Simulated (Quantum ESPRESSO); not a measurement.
**HfZr$_{2}$S$_{4}$: fields calculation (part 1 of 2)**

- system: HfZr$_{2}$S$_{4}$ (P-4m2, 7 atoms in the cell)
- method: Kohn-Sham DFT of a periodic cell, RPBE with D3, JTH 2.0 LDA, no spin polarisation (Quantum ESPRESSO 7.5)

The structure was made by swapping elements on the sites of another compound; it need not be a known phase.

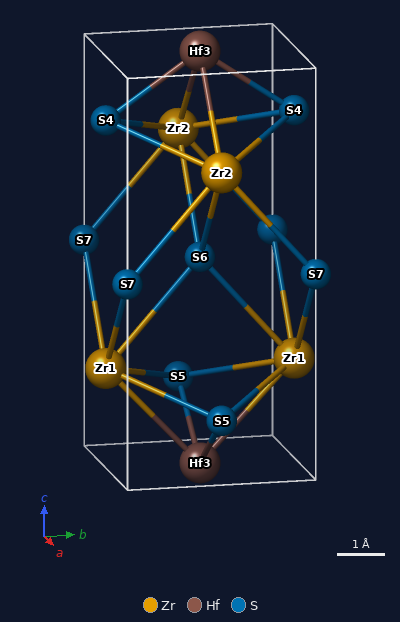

**Figure 1.** The structure (ball-and-stick view of the cell of the calculation, seen slightly off an axis; atoms are numbered from 1 in the order of the input). An atom can appear more than once, as a periodic image.

Input:
```
&CONTROL
  calculation = 'scf'
  prefix = 'pwscf'
  outdir = './tmp'
  pseudo_dir = './pseudo'
  tprnfor = .true.
  tstress = .true.
  disk_io = 'low'
/
&SYSTEM
  ibrav = 0
  nat = 7
  ntyp = 3
  ecutwfc = 25
  ecutrho = 151
  nbnd = 40
  input_dft = 'rpbe'
  occupations = 'smearing'
  smearing = 'fd'
  degauss = 0.01469973
  vdw_corr = 'grimme-d3'
  dftd3_version = 3
/
&ELECTRONS
  conv_thr = 1.4d-09
  electron_maxstep = 120
  mixing_beta = 0.5
  diagonalization = 'rmm-davidson'
/
ATOMIC_SPECIES
Zr    91.2240 Zr.LDA_PW-JTH.UPF
Hf   178.4900 Hf.LDA_PW-JTH.UPF
S     32.0600 S.LDA_PW-JTH.UPF
CELL_PARAMETERS angstrom
   4.1419389800    0.0000000000    0.0000000000
   0.0000000000    4.1419389800    0.0000000000
   0.0000000000    0.0000000000    9.0774848300
ATOMIC_POSITIONS crystal
Zr     0.5000000000    0.0000000000    0.2415856900
Zr     0.0000000000    0.5000000000    0.7584143100
Hf     0.5000000000    0.5000000000    0.0000000000
S      0.5000000000    0.0000000000    0.8439167100
S      0.0000000000    0.5000000000    0.1560832900
S      0.5000000000    0.5000000000    0.5000000000
S      0.0000000000    0.0000000000    0.5000000000
K_POINTS automatic
7 7 3 0 0 0
```

File pp_density.in:
```
&INPUTPP
  prefix = 'pwscf'
  outdir = './tmp'
  filplot = 'density.dat'
  plot_num = 0
/
&PLOT
  nfile = 1
  filepp(1) = 'density.dat'
  iflag = 3
  output_format = 6
  fileout = 'density.cube'
/
```

File pp_potential.in:
```
&INPUTPP
  prefix = 'pwscf'
  outdir = './tmp'
  filplot = 'potential.dat'
  plot_num = 11
/
&PLOT
  nfile = 1
  filepp(1) = 'potential.dat'
  iflag = 3
  output_format = 6
  fileout = 'potential.cube'
/
```

File pp_potential_ks.in:
```
&INPUTPP
  prefix = 'pwscf'
  outdir = './tmp'
  filplot = 'potential_ks.dat'
  plot_num = 1
/
&PLOT
  nfile = 1
  filepp(1) = 'potential_ks.dat'
  iflag = 3
  output_format = 6
  fileout = 'potential_ks.cube'
/
```

Launch command:
```bash
OMP_NUM_THREADS=1 pw.x -in pw.in > pw.out
OMP_NUM_THREADS=1 pp.x -in pp_density.in > pp_density.out
OMP_NUM_THREADS=1 pp.x -in pp_potential.in > pp_potential.out
OMP_NUM_THREADS=1 pp.x -in pp_potential_ks.in > pp_potential_ks.out
```

What the program printed:
```
This program is part of the open-source Quantum ESPRESSO suite
     for quantum simulation of materials; please cite
         "P. Giannozzi et al., J. Phys.:Condens. Matter 21 395502 (2009);
         "P. Giannozzi et al., J. Phys.:Condens. Matter 29 465901 (2017);
         "P. Giannozzi et al., J. Chem. Phys. 152 154105 (2020);
          URL
     in publications or presentations arising from this work. More details at

     file Zr.LDA_PW-JTH.UPF: wavefunction(s)  5S 5P 4D 0D renormalized
     file Hf.LDA_PW-JTH.UPF: wavefunction(s)  5S 5P 6P 5D 0D renormalized
     file S.LDA_PW-JTH.UPF: wavefunction(s)  3S 0S 3P 0P renormalized

     IMPORTANT: XC functional enforced from input :
     Exchange-correlation= RPBE
                           (   1   4  44   4   0   0   0)
     Any further DFT definition will be discarded
     Please, verify this is what you really want

     Message from routine setup:
     using ibrav=0 with symmetry is DISCOURAGED, use correct ibrav instead

     G-vector sticks info
     --------------------
     sticks:   dense  smooth     PW     G-vecs:    dense   smooth      PW
     Sum         749     489    145                32975    17751    2959

     Using Slab Decomposition

     bravais-lattice index     =            0
     lattice parameter (alat)  =       7.8271  a.u.
     unit-cell volume          =    1050.9197 (a.u.)^3
     number of atoms/cell      =            7
     number of atomic types    =            3
     number of electrons       =        60.00
     number of Kohn-Sham states=           40
     kinetic-energy cutoff     =      25.0000  Ry
     charge density cutoff     =     151.0000  Ry
     scf convergence threshold =      1.4E-09
     mixing beta               =       0.5000
     number of iterations used =            8  plain     mixing
     Exchange-correlation= RPBE
                           (   1   4  44   4   0   0   0)

     celldm(1)=   7.827130  celldm(2)=   0.000000  celldm(3)=   0.000000
     celldm(4)=   0.000000  celldm(5)=   0.000000  celldm(6)=   0.000000

     crystal axes: (cart. coord. in units of alat)
               a(1) = (   1.000000   0.000000   0.000000 )
               a(2) = (   0.000000   1.000000   0.000000 )
               a(3) = (   0.000000   0.000000   2.191603 )

     reciprocal axes: (cart. coord. in units 2 pi/alat)
               b(1) = (  1.000000  0.000000  0.000000 )
               b(2) = (  0.000000  1.000000  0.000000 )
               b(3) = (  0.000000  0.000000  0.456287 )

     PseudoPot. # 1 for Zr read from file:
     Zr.LDA_PW-JTH.UPF
     Pseudo is Projector augmented-wave + core cor, Zval = 12.0
     Generated using ATOMPAW code
     Shape of augmentation charge: BESSEL
     Using radial grid of 1072 points,  6 beta functions with:
                l(1) =   0
                l(2) =   0
                l(3) =   1
                l(4) =   1
                l(5) =   2
                l(6) =   2
     Q(r) pseudized with 0 coefficients

     PseudoPot. # 2 for Hf read from file:
     Hf.LDA_PW-JTH.UPF
     Pseudo is Projector augmented-wave + core cor, Zval = 12.0
     Generated using ATOMPAW code
     Shape of augmentation charge: SINC**2
     Using radial grid of 1119 points,  6 beta functions with:
                l(1) =   0
                l(2) =   0
                l(3) =   1
                l(4) =   1
                l(5) =   2
                l(6) =   2
     Q(r) pseudized with 0 coefficients

     PseudoPot. # 3 for S  read from file:
     S.LDA_PW-JTH.UPF
     Pseudo is Projector augmented-wave + core cor, Zval =  6.0
     Generated using ATOMPAW code
     Shape of augmentation charge: SINC**2
     Using radial grid of  999 points,  4 beta functions with:
                l(1) =   0
                l(2) =   0
                l(3) =   1
                l(4) =   1
     Q(r) pseudized with 0 coefficients

     atomic species   valence    mass     pseudopotential
     Zr               12.00    91.22400     Zr( 1.00)
     Hf               12.00   178.49000     Hf( 1.00)
     S                 6.00    32.06000     S ( 1.00)

      8 Sym. Ops. (no inversion) found

   Cartesian axes

     site n.     atom                  positions (alat units)
         1        Zr     tau(   1) = (   0.5000000   0.0000000   0.5294599  )
         2        Zr     tau(   2) = (   0.0000000   0.5000000   1.6621429  )
         3        Hf     tau(   3) = (   0.5000000   0.5000000   0.0000000  )
         4        S      tau(   4) = (   0.5000000   0.0000000   1.8495302  )
         5        S      tau(   5) = (   0.0000000   0.5000000   0.3420726  )
         6        S      tau(   6) = (   0.5000000   0.5000000   1.0958014  )
         7        S      tau(   7) = (   0.0000000   0.0000000   1.0958014  )

     --------------------------------------------
     DFT-D3 Dispersion Correction (3-body terms):
     --------------------------------------------
       Reference C6 values for interpolation:

         atom   Coordination number   C6
         S          0.000           268.01
         S          0.995           261.99
         S          1.990           251.62
         Zr         0.000          3645.44
         Zr         1.935          1137.36
         Zr         3.911           917.38
         Hf         0.000          2882.48
         Hf         1.925          1560.77
         Hf         3.884           841.95

       Values used:

         atom   Coordination number  R0_AB[au]  C6      C8
         Zr         8.199            3.836    917.38 152111.45
         Zr         8.199            3.836    917.38 152111.45
         Hf         8.544            4.011    841.95 170130.07
         S          5.145            3.128    251.62  12327.25
         S          5.145            3.128    251.62  12327.25
         S          3.511            3.128    251.62  12327.25
         S          3.502            3.128    251.62  12327.25

         Molecular C6 ( Ry / a.u.^6 ) =     23333.19

     number of k points=    20  Fermi-Dirac smearing, width (Ry)=  0.0147
                       cart. coord. in units 2pi/alat
        k(    1) = (   0.0000000   0.0000000   0.0000000), wk =   0.0136054
        k(    2) = (   0.0000000   0.0000000   0.1520957), wk =   0.0272109
        k(    3) = (   0.0000000   0.1428571   0.0000000), wk =   0.0544218
        k(    4) = (   0.0000000   0.1428571   0.1520957), wk =   0.1088435
        k(    5) = (   0.0000000   0.2857143   0.0000000), wk =   0.0544218
        k(    6) = (   0.0000000   0.2857143   0.1520957), wk =   0.1088435
        k(    7) = (   0.0000000   0.4285714   0.0000000), wk =   0.0544218
        k(    8) = (   0.0000000   0.4285714   0.1520957), wk =   0.1088435
        k(    9) = (   0.1428571   0.1428571   0.0000000), wk =   0.0544218
        k(   10) = (   0.1428571   0.1428571   0.1520957), wk =   0.1088435
        k(   11) = (   0.1428571   0.2857143   0.0000000), wk =   0.1088435
        k(   12) = (   0.1428571   0.2857143   0.1520957), wk =   0.2176871
        k(   13) = (   0.1428571   0.4285714   0.0000000), wk =   0.1088435
        k(   14) = (   0.1428571   0.4285714   0.1520957), wk =   0.2176871
        k(   15) = (   0.2857143   0.2857143   0.0000000), wk =   0.0544218
        k(   16) = (   0.2857143   0.2857143   0.1520957), wk =   0.1088435
        k(   17) = (   0.2857143   0.4285714   0.0000000), wk =   0.1088435
        k(   18) = (   0.2857143   0.4285714   0.1520957), wk =   0.2176871
        k(   19) = (   0.4285714   0.4285714   0.0000000), wk =   0.0544218
        k(   20) = (   0.4285714   0.4285714   0.1520957), wk =   0.1088435

     Dense  grid:    32975 G-vectors     FFT dimensions: (  32,  32,  72)

     Smooth grid:    17751 G-vectors     FFT dimensions: (  25,  25,  60)

     Check: negative core charge=   -0.000035

     Initial potential from superposition of free atoms

     starting charge      59.9917, renormalised to      60.0000

     negative rho (up, down):  1.816E-01 0.000E+00
     Starting wfcs are   86 randomized atomic wfcs

     Self-consistent Calculation

     iteration #  1     ecut=    25.00 Ry     beta= 0.50
     Davidson diagonalization with overlap
     ethr =  1.00E-02,  avg # of iterations =  2.0

     negative rho (up, down):  2.030E-01 0.000E+00

     total energy              =   -1577.33619268 Ry
     estimated scf accuracy    <       1.77630840 Ry

     iteration #  2     ecut=    25.00 Ry     beta= 0.50
     Davidson diagonalization with overlap
     ethr =  2.96E-03,  avg # of iterations =  6.3

     negative rho (up, down):  1.992E-01 0.000E+00

     total energy              =   -1576.32438385 Ry
     estimated scf accuracy    <      15.42637300 Ry

     iteration #  3     ecut=    25.00 Ry     beta= 0.50
     RMM-DIIS diagonalization
     ethr =  2.96E-03,  avg # of iterations =  3.1

     negative rho (up, down):  2.009E-01 0.000E+00

     total energy              =   -1578.03362473 Ry
     estimated scf accuracy    <       0.68964292 Ry

     iteration #  4     ecut=    25.00 Ry     beta= 0.50
     RMM-DIIS diagonalization
     ethr =  1.15E-03,  avg # of iterations =  3.3

     negative rho (up, down):  2.049E-01 0.000E+00

     total energy              =   -1578.16039088 Ry
     estimated scf accuracy    <       0.05081527 Ry

     iteration #  5     ecut=    25.00 Ry     beta= 0.50
     Davidson diagonalization with overlap
     ethr =  8.47E-05,  avg # of iterations =  7.5

     negative rho (up, down):  2.071E-01 0.000E+00

     total energy              =   -1578.17833831 Ry
     estimated scf accuracy    <       0.24221724 Ry

     iteration #  6     ecut=    25.00 Ry     beta= 0.50
     RMM-DIIS diagonalization
     ethr =  8.47E-05,  avg # of iterations =  2.6

     negative rho (up, down):  2.090E-01 0.000E+00

     total energy              =   -1578.19254912 Ry
     estimated scf accuracy    <       0.01162725 Ry

     iteration #  7     ecut=    25.00 Ry     beta= 0.50
     RMM-DIIS diagonalization
     ethr =  1.94E-05,  avg # of iterations =  3.4

     negative rho (up, down):  2.090E-01 0.000E+00

     total energy              =   -1578.19559886 Ry
     estimated scf accuracy    <       0.00754978 Ry

     iteration #  8     ecut=    25.00 Ry     beta= 0.50
     RMM-DIIS diagonalization
     ethr =  1.26E-05,  avg # of iterations =  2.8

     negative rho (up, down):  2.087E-01 0.000E+00

     total energy              =   -1578.19505601 Ry
     estimated scf accuracy    <       0.00545790 Ry

     iteration #  9     ecut=    25.00 Ry     beta= 0.50
     RMM-DIIS diagonalization
     ethr =  9.10E-06,  avg # of iterations =  2.8

     negative rho (up, down):  2.086E-01 0.000E+00

     total energy              =   -1578.19550491 Ry
     estimated scf accuracy    <       0.00006917 Ry

     iteration # 10     ecut=    25.00 Ry     beta= 0.50
     Davidson diagonalization with overlap
     ethr =  1.15E-07,  avg # of iterations =  9.1

     negative rho (up, down):  2.085E-01 0.000E+00

     total energy              =   -1578.19561409 Ry
     estimated scf accuracy    <       0.00006687 Ry

     iteration # 11     ecut=    25.00 Ry     beta= 0.50
     RMM-DIIS diagonalization
     ethr =  1.11E-07,  avg # of iterations =  2.7

     negative rho (up, down):  2.086E-01 0.000E+00

     total energy              =   -1578.19561509 Ry
     estimated scf accuracy    <       0.00000966 Ry

     iteration # 12     ecut=    25.00 Ry     beta= 0.50
     RMM-DIIS diagonalization
     ethr =  1.61E-08,  avg # of iterations =  3.5

     negative rho (up, down):  2.086E-01 0.000E+00

     total energy              =   -1578.19561946 Ry
     estimated scf accuracy    <       0.00000597 Ry

     iteration # 13     ecut=    25.00 Ry     beta= 0.50
     RMM-DIIS diagonalization
     ethr =  9.94E-09,  avg # of iterations =  2.9

     negative rho (up, down):  2.086E-01 0.000E+00

     total energy              =   -1578.19561947 Ry
     estimated scf accuracy    <       0.00000313 Ry

     iteration # 14     ecut=    25.00 Ry     beta= 0.50
     RMM-DIIS diagonalization
     ethr =  5.21E-09,  avg # of iterations =  3.0

     negative rho (up, down):  2.086E-01 0.000E+00

     total energy              =   -1578.19562012 Ry
     estimated scf accuracy    <       0.00000038 Ry

     iteration # 15     ecut=    25.00 Ry     beta= 0.50
     Davidson diagonalization with overlap
     ethr =  6.26E-10,  avg # of iterations =  6.2

     negative rho (up, down):  2.086E-01 0.000E+00

     total energy              =   -1578.19562031 Ry
     estimated scf accuracy    <       0.00000005 Ry

     iteration # 16     ecut=    25.00 Ry     beta= 0.50
     RMM-DIIS diagonalization
     ethr =  7.93E-11,  avg # of iterations =  2.7

     negative rho (up, down):  2.086E-01 0.000E+00

     total energy              =   -1578.19562030 Ry
     estimated scf accuracy    <       0.00000002 Ry

     iteration # 17     ecut=    25.00 Ry     beta= 0.50
     RMM-DIIS diagonalization
     ethr =  2.67E-11,  avg # of iterations =  3.2

     negative rho (up, down):  2.086E-01 0.000E+00

     total energy              =   -1578.19562030 Ry
     estimated scf accuracy    <          2.8E-09 Ry

     iteration # 18     ecut=    25.00 Ry     beta= 0.50
     RMM-DIIS diagonalization
     ethr =  4.62E-12,  avg # of iterations =  3.3
```

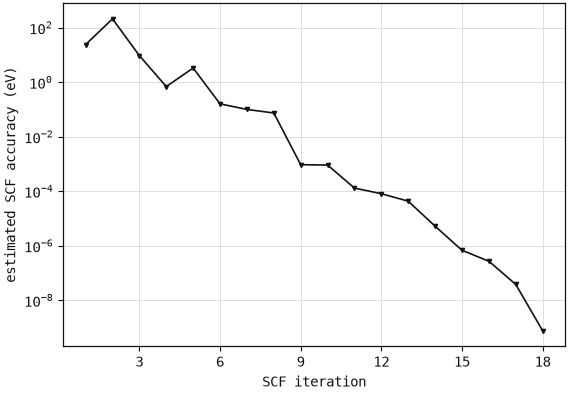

**Figure 2.** Convergence of the self-consistent field: estimated SCF accuracy against the iteration. The field takes 18 iterations in all.

```
     negative rho (up, down):  2.086E-01 0.000E+00

     End of self-consistent calculation

          k = 0.0000 0.0000 0.0000 (  2195 PWs)   bands (ev):

   -51.8399 -40.0416 -40.0408 -20.6424 -20.6424 -20.5380 -18.0848 -18.0848
   -17.9952 -17.9952 -17.9523 -17.9163  -4.3489  -3.7526  -3.5625  -0.7894
     4.5070   4.5892   5.1982   5.1982   6.1109   6.1109   6.3125   6.3125
     6.9203   7.5318   8.2653   9.8015  10.0417  10.1818  10.1818  10.2227
    10.7617  10.8189  11.0712  11.0712  11.4305  11.7485  11.7485  11.8136

          k = 0.0000 0.0000 0.1521 (  2223 PWs)   bands (ev):

   -51.8400 -40.0417 -40.0411 -20.6428 -20.6428 -20.5383 -18.0854 -18.0854
   -17.9958 -17.9958 -17.9504 -17.9192  -4.2815  -3.9226  -3.4618  -0.7891
     4.2409   5.1511   5.2030   5.2030   6.1039   6.1039   6.3098   6.3098
     6.3808   7.2932   8.8964   9.8941  10.0357  10.0523  10.1690  10.1690
    10.7348  10.9022  11.1685  11.1685  11.4827  11.6946  11.6999  11.6999

          k = 0.0000 0.1429 0.0000 (  2219 PWs)   bands (ev):
```

Run time: the Quantum ESPRESSO run behind this (7 atoms in its input) took 63 s of wall time on one thread of Intel Xeon Platinum 8488C (Sapphire Rapids). The host was shared with other jobs.
